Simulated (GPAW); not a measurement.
# N K-edge XANES of Nb2N (P-3m1), part 2 of 3

Aim: the near-edge shape at the N K edge of Nb2N (P-3m1), and what the core hole does to it.

GPAW 26.7.0; X-ray absorption from dipole matrix elements to empty bands, plane-wave PAW LDA.

So far. Step 2 (Ground state of the crystal): The mesh shows no gap, so the system is treated as a metal and the core electron is put at the Fermi level (neutral cell). Step 3 (Spectrum without a core hole, N atom 3): Main maxima below 24 eV (height): 1.7 eV (1.89), 4.1 eV (2.01), 7.7 eV (0.81), 10.8 eV (1.01) and 13.8 eV (0.82). A K edge sees empty p states; the first features are N p mixed into the empty d states of the Nb neighbours, and the broad ones above probably into the cations' higher empty bands.

## 5. Spectrum with XCH, N atom 3

The holes are 7.3 Å apart. In GPAW the data set carries the hole's charge, so charge=0 means a charged cell and charge=-1 a neutral one. The excited electron is kept in the cell, where it fills the lowest empty states and screens the hole. After the field has converged, empty bands are computed with the density fixed and the dipole matrix elements are summed.

Contents of xas.py:

```python
import numpy as np
from ase import Atoms
from ase.parallel import parprint, paropen
from gpaw import GPAW, PW, FermiDirac, Mixer, MixerDif, setup_paths
from gpaw.test import gen
setup_paths.insert(0, '.')
gen('N', name='fch1s', xcname='LDA', corehole=(1, 0, 1), write_xml=True)
from gpaw.mpi import world
world.barrier()

atoms = Atoms('Nb16N8',
    cell=[[-4.73613009, -2.73440598, -4.856693],
     [4.73613009, 2.73440598, -4.856693],
     [3.15742006, -5.46881197, -4.856693]],
    scaled_positions=[[0.66787667, 0.83454333, 0.75],
     [0.16787667, 0.33454333, 0.75],
     [0.91787667, 0.08454333, 0.25],
     [0.79287667, 0.45954333, 0],
     [0.29287667, 0.95954333, 0],
     [0.41787667, 0.58454333, 0.25],
     [0.04287667, 0.70954333, 0.5],
     [0.54287667, 0.20954333, 0.5],
     [0.70712333, 0.04045667, 0],
     [0.20712333, 0.54045667, 0],
     [0.95712333, 0.29045667, 0.5],
     [0.83212333, 0.66545667, 0.25],
     [0.33212333, 0.16545667, 0.25],
     [0.45712333, 0.79045667, 0.5],
     [0.08212333, 0.91545667, 0.75],
     [0.58212333, 0.41545667, 0.75],
     [0.75, 0.75, 0],
     [0.25, 0.25, 0],
     [0, 0, 0.5],
     [0.875, 0.375, 0.25],
     [0.375, 0.875, 0.25],
     [0.5, 0.5, 0.5],
     [0.125, 0.625, 0.75],
     [0.625, 0.125, 0.75]],
    pbc=True)
atoms.calc = calc = GPAW(legacy_gpaw=True, mode=PW(500, force_complex_dtype=True), xc='LDA', setups={16: 'fch1s'},
    kpts={'size': (3, 3, 3), 'gamma': True}, occupations=FermiDirac(0.1),
    charge=-1, mixer=Mixer(0.1, 5, 50), maxiter=150,
    convergence={'density': 0.0001, 'eigenstates': 1e-6}, txt='scf.txt')
energy = atoms.get_potential_energy() + calc.get_reference_energy()
ef = calc.get_fermi_level()
out = dict(energy=energy, fermi=ef, forces=atoms.get_forces().tolist())
parprint(f'all-electron energy {energy:.4f} eV, Fermi level {ef:.4f} eV')
ev = np.array([[calc.get_eigenvalues(k, s) for k in range(len(calc.get_ibz_k_points()))] for s in range(calc.get_number_of_spins())])
out['homo'], out['lumo'], out['counts'] = ev[ev < ef].max(), ev[ev > ef].min(), sorted(set((ev < ef).sum((0, 2)).tolist()))
out['filled'] = (ev[:, 0] < ef).sum(1).tolist()

from ase.units import Ha
from gpaw.xas import dipole_matrix_elements
nb = int(calc.get_number_of_electrons() / 2) + 282
top, nb = nb, nb + 8 + nb // 12
nscf = calc.fixed_density(kpts={'size': (3, 3, 3), 'gamma': True}, nbands=nb,
    convergence={'bands': top, 'eigenstates': 5e-3}, maxiter=60, txt='nscf.txt')
cell = atoms.cell.array
ops = [cell.T @ U.T @ np.linalg.inv(cell.T) for U in nscf.wfs.kd.symmetry.op_scc]
E = np.arange(-6, 34, 0.1)
fwhm = np.interp(E, [4, 25], [0.9, 3.5])
Y, X, zero, highest = 0, 0, 1e9, 1e9
for spin in range(nscf.get_number_of_spins()):
    wfs = nscf.wfs
    mine = wfs.bd.get_slice()  # this rank's bands
    A = dipole_matrix_elements(wfs.setups[16])
    eps = np.zeros((wfs.kd.nibzkpts, nb))
    d = np.zeros((3, A.shape[1], wfs.kd.nibzkpts, nb), complex)
    for kpt in wfs.kpt_u:
        if kpt.s == spin and 16 in kpt.P_ani:
            eps[kpt.k, mine] = kpt.eps_n * Ha
            d[:, :, kpt.k, mine] = (kpt.weight * wfs.nspins / 2) ** 0.5 * np.inner(A, kpt.P_ani[16])
    world.sum(eps)
    world.sum(d)
    T = np.einsum('amkn,bmkn->abkn', d, d.conj()).real
    T = sum(np.einsum('ai,ijkn,bj->abkn', R, T, R) for R in ops) / len(ops)
    empty = eps > ef
    zero, highest = min(zero, eps[empty].min()), min(highest, eps[:, top - 1].min())
    lines = [(eps, T, empty)] if spin == 0 else lines + [(eps, T, empty)]
for eps, T, empty in lines:
    f = np.einsum('aakn->akn', T).reshape(3, -1)
    x = eps.ravel() - zero
    w = np.interp(x, E, fwhm) / 2.35482
    g = np.exp(-0.5 * ((E[:, None] - x) / w) ** 2) / (w * (2 * np.pi) ** 0.5)
    Y = Y + (f * empty.ravel()) @ g.T
    X = X + (f * ~empty.ravel()) @ g.T
out.update(E=E.round(2).tolist(), xas=Y.tolist(), xes=X.tolist(), zero=zero, valid=highest - zero, nk=len(eps), nb=nb)
for i in range(0, len(E), 10):
    parprint(f'{E[i]:7.2f}', *(f'{v:10.3e}' for v in Y[:, i]))
import json
with paropen('out.json', 'w') as f:
    json.dump(out, f)
```

Launch:

```console
OMP_NUM_THREADS=1 mpirun -n 4 gpaw python xas.py
```

Numbers of over 12 decimals in the logs are rounded to 6 here.

Log:

```text
Input parameters:
  charge: -1
  convergence: {density: 0.0001,
                eigenstates: 1e-06}
  kpts: {gamma: True,
         size: (3, 3, 3)}
  maxiter: 150
  mixer: {backend: pulay,
          beta: 0.1,
          method: separate,
          nmaxold: 5,
          weight: 50}
  mode: {ecut: 500.0,
         force_complex_dtype: True,
         name: pw}
  occupations: {fixmagmom: False,
                name: fermi-dirac,
                width: 0.1}
  setups: {16: fch1s}

Initialize ...

[... PAW data sets ...]

Reference energy: -1672078.736237  # eV

Spin-paired calculation

[... convergence settings ...]
Symmetries present (total): 2
  [... symmetry matrices ...]

27 k-points: 3 x 3 x 3 Monkhorst-Pack grid
10 k-points in the irreducible part of the Brillouin zone
       k-points in crystal coordinates                weights
   0:     0.00000000    0.00000000    0.00000000          1/27
   1:     0.00000000    0.00000000    0.33333333          2/27
   2:     0.00000000    0.33333333   -0.33333333          2/27
   3:     0.00000000    0.33333333    0.33333333          4/27
   4:     0.33333333   -0.33333333    0.00000000          2/27
   5:     0.33333333   -0.33333333    0.33333333          4/27
   6:     0.33333333    0.00000000   -0.33333333          2/27
   7:     0.33333333    0.00000000    0.33333333          4/27
   8:     0.33333333    0.33333333    0.00000000          4/27
   9:     0.33333333    0.33333333    0.33333333          2/27

Wave functions: Plane wave expansion
  Cutoff energy: 500.000 eV
  Number of coefficients (min, max): 8474, 8529
  Pulay-stress correction: 0.000000 eV/Ang^3 (de/decut=0.000000)
  Using FFTW library
  Wavefunction extrapolation:
    Improved wavefunction reuse through dual PAW basis

Occupation numbers: Fermi-Dirac:
  width: 0.1000  # eV

Eigensolver
   Davidson(niter=2)

Densities:
  Coarse grid: 42*42*42 grid
  Fine grid: 84*84*84 grid
  Total Charge: 0.000000

Density mixing:
  Method: separate
  Backend: pulay
  Linear mixing parameter: 0.1
  old densities: 5
  Width of damping distribution: 1.1
  Damping of long wavelength oscillations: 50

[... Hamiltonian set-up ...]
Number of atoms: 24
Number of atomic orbitals: 240
Number of bands in calculation: 154
Number of valence electrons: 249
Bands to converge: occupied

... initialized

Initializing position-dependent things.

Density initialized from atomic densities
Creating initial wave functions:
  154 bands from LCAO basis set

                  N
                    N  Nb
         Nb      Nb
                           Nb

              Nb      Nb     Nb
        Nb      NbN     NbN
             N      N       N
                 Nb      Nb      Nb
               N
            Nb     Nb

                        Nb

Atomic positions and initial magnetic moments

Positions:
   0 Nb     3.157420   -3.645875  -10.939312    ( 0.0000,  0.0000,  0.0000)
   1 Nb     3.157420   -3.645875   -6.082619    ( 0.0000,  0.0000,  0.0000)
   2 Nb    -3.157420   -3.645875   -6.082619    ( 0.0000,  0.0000,  0.0000)
   3 Nb    -1.578710   -0.911469   -6.082619    ( 0.0000,  0.0000,  0.0000)
   4 Nb     3.157420    1.822937   -6.082619    ( 0.0000,  0.0000,  0.0000)
   5 Nb     1.578710   -0.911469   -6.082619    ( 0.0000,  0.0000,  0.0000)
   6 Nb     4.736130   -0.911469   -6.082619    ( 0.0000,  0.0000,  0.0000)
[...]
21 N      1.578710   -2.734406   -7.285039    ( 0.0000,  0.0000,  0.0000)
  22 N      4.736130   -2.734406   -7.285039    ( 0.0000,  0.0000,  0.0000)
  23 N      0.000000   -5.468812   -7.285039    ( 0.0000,  0.0000,  0.0000)

Unit cell:
           periodic     x           y           z      points  spacing
  1. axis:    yes   -4.736130   -2.734406   -4.856693    42     0.1499
  2. axis:    yes    4.736130    2.734406   -4.856693    42     0.1499
  3. axis:    yes    3.157420   -5.468812   -4.856693    42     0.1504

  Lengths:   7.314053   7.314053   7.966472
  Angles:   66.120431  66.120431  96.785302

Effective grid spacing dv^(1/3) = 0.1654

iter:   1  -335.427319
iter:   2  -306.344447   -0.20  -0.95
iter:   3  -294.628322   -0.35  -1.09
iter:   4  -290.137904   -0.48  -1.24
iter:   5  -289.043860   -1.26  -1.43
iter:   6  -288.860410   -1.82  -1.67
iter:   7  -288.760209   -1.77  -1.87
iter:   8  -288.727652   -2.70  -2.09
iter:   9  -288.716105c  -3.59  -2.42
iter:  10  -288.702748c  -3.08  -2.57
iter:  11  -288.700581c  -3.87  -2.93
iter:  12  -288.700051c  -4.21  -3.21
iter:  13  -288.699973c  -5.11  -3.52
iter:  14  -288.699942c  -5.22  -3.67
iter:  15  -288.699957c  -5.89  -3.83
iter:  16  -288.699933c  -6.42c -3.93
iter:  17  -288.699931c  -6.90c -4.14c

Converged after 17 iterations.

Dipole moment: (-0.014138, -0.008163, -0.228254) |e|*Ang

Energy contributions relative to reference atoms: (reference = -1672078.736237)

Kinetic:        -14.088654
Potential:      -83.079614
External:        +0.000000
XC:            -188.747674
Entropy (-ST):   -0.378388
Local:           -2.594795
SIC:             +0.000000
--------------------------
Free energy:   -288.889125
Extrapolated:  -288.699931

Showing only first 2 kpts
 Kpt  Band  Eigenvalues  Occupancy
  0   122     11.57294    1.93970
  0   123     11.59159    1.92779
  0   124     11.61683    1.90800
  0   125     11.97344    0.73915

  1   122     11.72198    1.75748
  1   123     11.78930    1.57414
  1   124     11.90795    1.06033
[...]
Fermi level: 11.92004

No gap
No difference between direct/indirect transitions

Forces in eV/Ang:
  0 Nb   -0.00544    0.57438   -0.44168
  1 Nb    0.04583    0.08094   -0.72991
  2 Nb    0.09301   -0.00078   -0.72991
  3 Nb   -0.50629   -0.29231   -0.33589
  4 Nb   -0.01967   -0.01136   -0.74584
  5 Nb    0.49470   -0.29190   -0.44168
  6 Nb   -0.04304    0.04203   -0.70707
[...]
21 N     0.04384   -0.07593   -0.00000
 22 N    -0.10777   -0.01976    0.00355
 23 N     0.07099    0.08345   -0.00355
Scalar-relativistic atomic LDA calculation for N (Nitrogen, Z=7)
Core hole in 1s state (1s occupation: 1.0)
300 radial gridpoints.
|------------------------------------------------|
|------------------------------------------------|
[... the atom generator's iteration count ...]

Energy contributions:
-------------------------
Kinetic:      +38.530757
XC:            -4.452581
Potential:    -72.816894
-------------------------
Total:        -38.738717

state      eigenvalue         ekin         rmax
-----------------------------------------------
1s^1.0 :   -16.643762    23.347388        0.145
2s^2.0 :    -1.332146     3.154276        0.915
2p^3.0 :    -0.925852     2.958273        0.782
-----------------------------------------------
(units: Bohr and Hartree)

Generating PAW setup
Kinetic energy of the core from tauc = 23.362075
Cutoffs:
rc(s)=1.140
rc(p)=1.000
rc(d)=1.090
rc(vbar)=1.120
rc(comp)=1.090
rc(nct)=1.140

Kinetic energy of the core states: 23.347388
Charge: 1.0
Core electrons: 1.0
Valence electrons: 5.0
Pseudo-core charge: 0.003881
Shape function alpha=8.417
Pseudo-electron charge 4.904142
state    eigenvalue         norm
--------------------------------
2s(2) :    -1.332146     1.098259
*s    :    -0.332146
2p(3) :    -0.925852     0.901248
*p    :     0.074148
*d    :     0.000000
--------------------------------

Diagonalizing with gridspacing h=0.050

state   all-electron     PAW
-------------------------------
2s:      -1.332146    -1.333594
2p:      -0.925852    -0.929974
*d:                   -0.063788
*f:                   -0.013854
-------------------------------
<dir> UserWarning: Initial realspace grid (40,40,42) inconsistent with symmetries.
  warnings.warn(
<dir> UserWarning: Using symmetrized grid: (42,42,42).

  warnings.warn('Using symmetrized grid: ({},{},{}).\n'.format(*N_c))
<dir> UserWarning: Initial realspace grid (40,40,42) inconsistent with symmetries.
  warnings.warn(
<dir> UserWarning: Using symmetrized grid: (42,42,42).

  warnings.warn('Using symmetrized grid: ({},{},{}).\n'.format(*N_c))
<dir> UserWarning: Initial realspace grid (40,40,42) inconsistent with symmetries.
  warnings.warn(
<dir> UserWarning: Using symmetrized grid: (42,42,42).

  warnings.warn('Using symmetrized grid: ({},{},{}).\n'.format(*N_c))
<dir> UserWarning: Initial realspace grid (40,40,42) inconsistent with symmetries.
  warnings.warn(
<dir> UserWarning: Using symmetrized grid: (42,42,42).

  warnings.warn('Using symmetrized grid: ({},{},{}).\n'.format(*N_c))
all-electron energy -1672367.4362 eV, Fermi level 11.9200 eV
[...]
31.00  8.292e-05  8.216e-05  9.753e-05
  32.00  7.741e-05  7.677e-05  1.114e-04
  33.00  7.963e-05  7.993e-05  1.166e-04
```

The job ended after 6.8 min (4 MPI ranks of Intel Xeon Platinum 8488C (Sapphire Rapids), shared host; peak memory 0.76 GiB; 27 min of CPU time).

The N K spectrum, N atom 3, excited-electron core hole (neutral cell) (energy from the lowest empty level; intensity scaled to a mean of 1 over the first 20 eV; polarised curves are means over the symmetry-equivalent atoms):

| E (eV) | isotropic | ε ⊥ c | ε ∥ c |
| --- | --- | --- | --- |
| -2.0 | 0.00 | 0.00 | 0.00 |
| -0.5 | 0.14 | 0.14 | 0.13 |
| 1.0 | 2.85 | 2.81 | 2.95 |
| 2.5 | 1.55 | 1.39 | 1.87 |
| 4.0 | 1.77 | 1.90 | 1.51 |
| 5.5 | 1.03 | 1.23 | 0.61 |
| 7.0 | 0.58 | 0.51 | 0.71 |
| 8.5 | 0.69 | 0.57 | 0.92 |
| 10.0 | 0.97 | 0.91 | 1.09 |
| 11.5 | 0.85 | 1.02 | 0.51 |
| 13.0 | 0.74 | 0.91 | 0.42 |
| 14.5 | 0.70 | 0.67 | 0.76 |
| 16.0 | 0.62 | 0.55 | 0.77 |
| 17.5 | 0.53 | 0.48 | 0.63 |
| 19.0 | 0.45 | 0.38 | 0.58 |
| 20.5 | 0.56 | 0.45 | 0.78 |
| 22.0 | 0.67 | 0.59 | 0.84 |
| 23.5 | 0.70 | 0.68 | 0.75 |
| 25.0 | 0.73 | 0.78 | 0.62 |
| 26.5 | 0.78 | 0.92 | 0.49 |
| 28.0 | 0.79 | 0.96 | 0.45 |
| 29.5 | 0.73 | 0.82 | 0.56 |
| 31.0 | 0.69 | 0.65 | 0.77 |

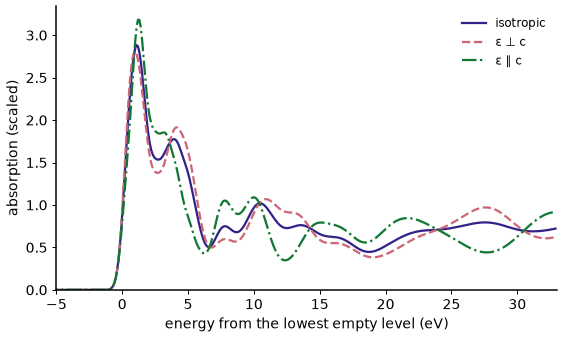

The N K edge, N atom 3, excited-electron core hole (neutral cell): main maxima at 1.1, 3.9 and 10.5 eV.

Main maxima below 24 eV (height): 1.1 eV (2.88), 3.9 eV (1.78), 7.8 eV (0.75) and 10.5 eV (1.02). 

The total-energy difference is 402.66 eV. One term is added: -7.76 eV, since the hole is spin-paired here and a spin-polarised one costs that much less in the free atom (computed apart). The photon energy is then 394.90 eV. The functional leaves an error in such absolute values: in the free atom LDA prices this hole 3.5 eV below PBE (computed apart), and PBE is itself good to a few eV.

## 6. Spectrum with HCH, N atom 3

The holes are 7.3 Å apart. The data set carries half a charge, which charge=0 leaves uncompensated but for the background. Half a hole is Slater's transition state, a compromise that weakens the attraction. After the field has converged, empty bands are computed with the density fixed and the dipole matrix elements are summed.

Changed against the first core-hole run: core hole from full to half.

Edit xas.py of step 5 so:

```diff
@@ -6,3 +6,3 @@
 setup_paths.insert(0, '.')
-gen('N', name='fch1s', xcname='LDA', corehole=(1, 0, 1), write_xml=True)
+gen('N', name='hch1s', xcname='LDA', corehole=(1, 0, 0.5), write_xml=True)
 from gpaw.mpi import world
@@ -39,5 +39,5 @@
     pbc=True)
-atoms.calc = calc = GPAW(legacy_gpaw=True, mode=PW(500, force_complex_dtype=True), xc='LDA', setups={16: 'fch1s'},
+atoms.calc = calc = GPAW(legacy_gpaw=True, mode=PW(500, force_complex_dtype=True), xc='LDA', setups={16: 'hch1s'},
     kpts={'size': (3, 3, 3), 'gamma': True}, occupations=FermiDirac(0.1),
-    charge=-1, mixer=Mixer(0.1, 5, 50), maxiter=150,
+    charge=0, mixer=Mixer(0.1, 5, 50), maxiter=150,
     convergence={'density': 0.0001, 'eigenstates': 1e-6}, txt='scf.txt')
```

Log:

```text
Input parameters:
  convergence: {density: 0.0001,
                eigenstates: 1e-06}
  kpts: {gamma: True,
         size: (3, 3, 3)}
  maxiter: 150
  mixer: {backend: pulay,
          beta: 0.1,
          method: separate,
          nmaxold: 5,
          weight: 50}
  mode: {ecut: 500.0,
         force_complex_dtype: True,
         name: pw}
  occupations: {fixmagmom: False,
                name: fermi-dirac,
[...]
warnings.warn(
<dir> UserWarning: Using symmetrized grid: (42,42,42).

  warnings.warn('Using symmetrized grid: ({},{},{}).\n'.format(*N_c))
<dir> UserWarning: Using symmetrized grid: (42,42,42).

  warnings.warn('Using symmetrized grid: ({},{},{}).\n'.format(*N_c))
all-electron energy -1672581.4581 eV, Fermi level 11.8529 eV
[...]
32.00  8.847e-05  8.758e-05  1.138e-04
  33.00  8.743e-05  8.733e-05  1.244e-04
[key lines of the parts left out:]
Converged after 17 iterations.
Dipole moment: (-0.007945, -0.004587, -0.120805) |e|*Ang
Free energy:   -285.602405
Fermi level: 11.85288
```

Wall time 6.8 min (4 MPI ranks); peak memory 0.76 GiB.

```csv
E (eV),first run,this run
-2.0,0.00,0.00
-1.0,0.01,0.00
0.0,0.89,0.50
1.0,2.85,2.00
2.0,1.82,2.10
3.0,1.56,1.60
4.0,1.77,1.88
5.0,1.38,1.66
6.0,0.68,0.99
7.0,0.58,0.60
8.0,0.74,0.75
9.0,0.70,0.67
10.0,0.97,0.90
11.0,0.96,0.99
12.0,0.76,0.80
13.0,0.74,0.75
14.0,0.75,0.78
15.0,0.66,0.69
16.0,0.62,0.63
17.0,0.58,0.59
18.0,0.48,0.49
19.0,0.45,0.42
20.0,0.52,0.46
21.0,0.61,0.54
22.0,0.67,0.61
23.0,0.70,0.64
24.0,0.71,0.65
25.0,0.73,0.66
26.0,0.76,0.69
27.0,0.79,0.72
28.0,0.79,0.75
29.0,0.76,0.73
30.0,0.71,0.69
31.0,0.69,0.65
32.0,0.70,0.65
```

Against the first run the r.m.s. difference is 20 %. A shift of +0.4 eV leaves 10 %. The highest intensity below 16 eV goes from 1.1 eV (2.88) to 1.5 eV (2.47).

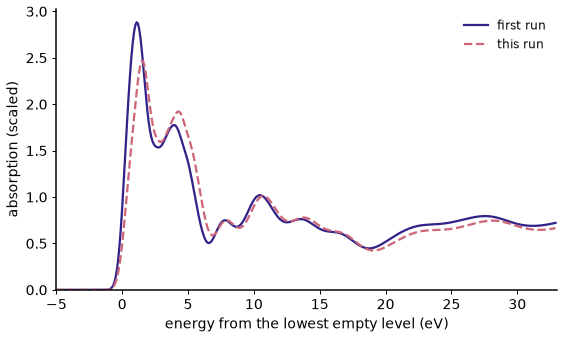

The effect of the change (core hole from full to half).

(Continued in part 3 of 3.)

[Banner, clock and machine lines of the logs are left out without a mark of their own.]

[Logs are printed without paths, hosts, clocks, repeated set-up lines and the standing remarks that a program may print on its own settings, such as how far it seeks lower states.]

[Hosts, paths, dates, database ids (printed as entryN), source tags and the programs' standing remarks are cut or masked in the printed files.]

[Lists of maxima count a maximum above −3 eV only where it reaches 4 % of the highest in the window and stands out from its surroundings by 2 % of it (1.5 % where it reaches 55 %); shoulders and weaker maxima are passed over, and of the rest the first, up to two pre-edge ones and the few strongest are named.]
